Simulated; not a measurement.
# F_i in InF₃ by PBEsol and r²SCAN

An F interstitial, placed in a void with 5 neighbours (F_i) in InF₃ (R3̄c), in a supercell of 64 atoms, run with PBEsol and with r²SCAN, both on PBEsol geometries, the first with 2 × 2 × 2 k-points, the second with 1 × 1 × 1 k-points. Chemical potentials are those of the pure elements in each functional. For F this is the F-rich limit, where the defect costs the least; other conditions shift all charge states alike. Each panel has its own valence edge at zero. The table lists the levels that lie inside the gap in both.

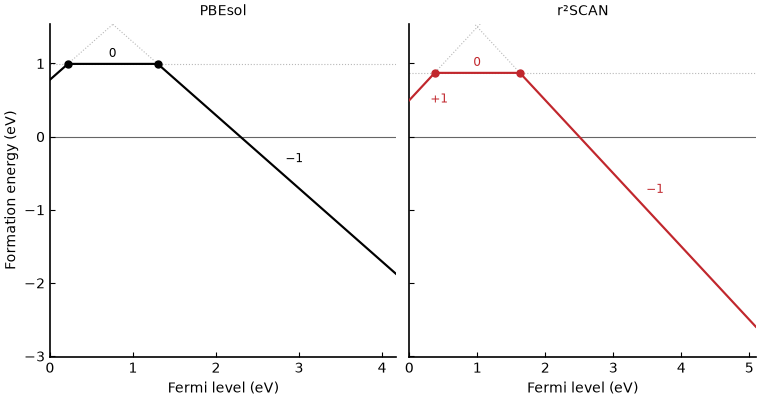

| level above the valence edge (eV) | PBEsol | r²SCAN |
| --- | --- | --- |
| ε(+1/0) | 0.22 | 0.37 |
| ε(0/−1) | 1.30 | 1.63 |
| gap | 4.17 | 5.10 |

The gap opens from 4.17 eV in PBEsol to 5.10 eV in r²SCAN. Through the gap the lowest state goes +1 → 0 → −1 in both. Of the levels inside both gaps, counted from each one's valence edge, ε(0/−1) moves the most, up by 0.33 eV. The k-points differ too, so differences of a tenth of an eV needn't come from the functional. Charge states from +1 to −1 were run. Only this site was run; in some charge states another one may be lower. Where a line runs below zero the crystal would take up the defect until the Fermi level has moved. Dotted lines continue the other charge states.

Values given without a source come from calculations.

Wall times in the study that this comes from, which may hold more runs than are used here, all on 4 threads of Intel Xeon 6975P-C (Granite Rapids), shared host:

| run | level | formula | atoms | charge | k-mesh | cutoff | runs | wall time |
| --- | --- | --- | --- | --- | --- | --- | --- | --- |
| relaxation of atoms | PBEsol | In16F49 | 65 | -1 to +1 | 1×1×1 | 420 eV | 2 | 2.5 to 4.7 min each |
| relaxation of atoms | PBEsol, spin-polarised | In16F49 | 65 | 0 to +1 | 1×1×1 | 420 eV | 2 | 4.9 to 8.7 min each |
| relaxation of atoms and bands | PBEsol | InF3 | 8 | 0 | 2×2×2 | 420 eV | 1 | 3.7 s |
| SCF, from a saved state | PBEsol | In16F49 | 65 | -1 to +1 | 2×2×2 | 420 eV | 2 | 74 to 80 s each |
| SCF, from a saved state | PBEsol, spin-polarised | In16F49 | 65 | 0 | 2×2×2 | 420 eV | 3 | 3 to 5.2 min each |
| SCF and fields at the nuclei, from a saved state | PBEsol, spin-polarised | In16F49 | 65 | 0 to +1 | 2×2×2 | 420 eV | 2 | 2.2 to 2.6 min each |
| SCF and bands | PBEsol | InF3 | 8 | 0 | 4×4×4 | 420 eV | 1 | 4.2 s |
| place-levels (post-processing) | PBEsol | In16F49 | 65 | 0 | – | – | 1 | 0.48 s |
| SCF | r2SCAN | In16F49 | 65 | -1 to +1 | 1×1×1 | 500 eV | 2 | 30 to 36 s each |
| SCF | r2SCAN, spin-polarised | In16F49 | 65 | 0 to +1 | 1×1×1 | 500 eV | 2 | 84 to 89 s each |
| SCF and bands | r2SCAN | InF3 | 8 | 0 | 2×2×2 | 500 eV | 1 | 6.8 s |
| place-levels (post-processing) | r2SCAN | In16F49 | 65 | 0 | – | – | 1 | 0.22 s |

Each time is that of one step. Some steps read the files of earlier runs, which need not all be listed here.
